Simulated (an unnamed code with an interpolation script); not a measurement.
# What G₀W₀ does to the density of states of K₂SnCl₆

K₂SnCl₆ (space group Fm3̄m, No. 225), a = 9.983 Å. PBEsol levels and G₀W₀ quasiparticle levels, both computed with an electronic-structure code and interpolated to a dense mesh through Wannier functions; each level is drawn as a Gaussian (σ = 0.21 eV), and only the bands next to the gap are shown, the empty ones as far up as the interpolation can be trusted.

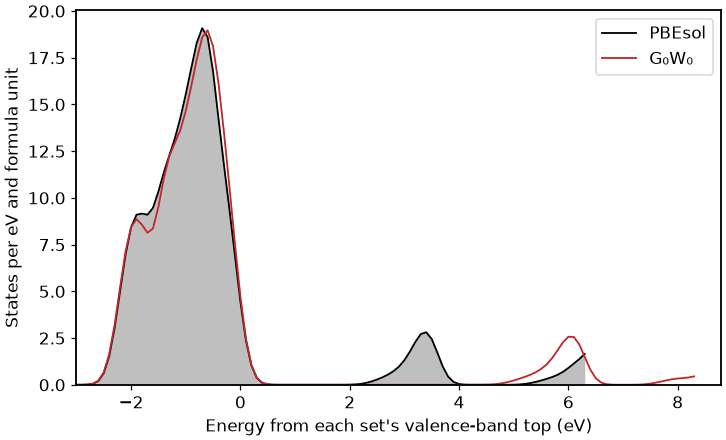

The quasiparticle correction widens the gap from 2.32 to 4.82 eV. The filled bands in the plot are 2.30 eV wide in PBEsol and 2.30 eV in G₀W₀. Basis and mesh are finite, so the G₀W₀ gap isn't fully converged. It also depends on the PBEsol levels that it starts from.

Measured cost of this study's runs, whether or not they are used above (PBEsol, K2SnCl6, 9 atoms, k-mesh 4×4×4, cutoff 420 eV), all on 1 × NVIDIA H100 80GB HBM3 (shared by up to 6 runs) with 2 threads of AMD EPYC 7R13 (Zen 3), shared host:

| run | empty bands | screening cutoff | frequencies | wall time |
| --- | --- | --- | --- | --- |
| SCF and Wannier overlaps | – | – | – | 57 s |
| G0W0 | 1037 | 150 eV | contour deformation | 2.2 min |
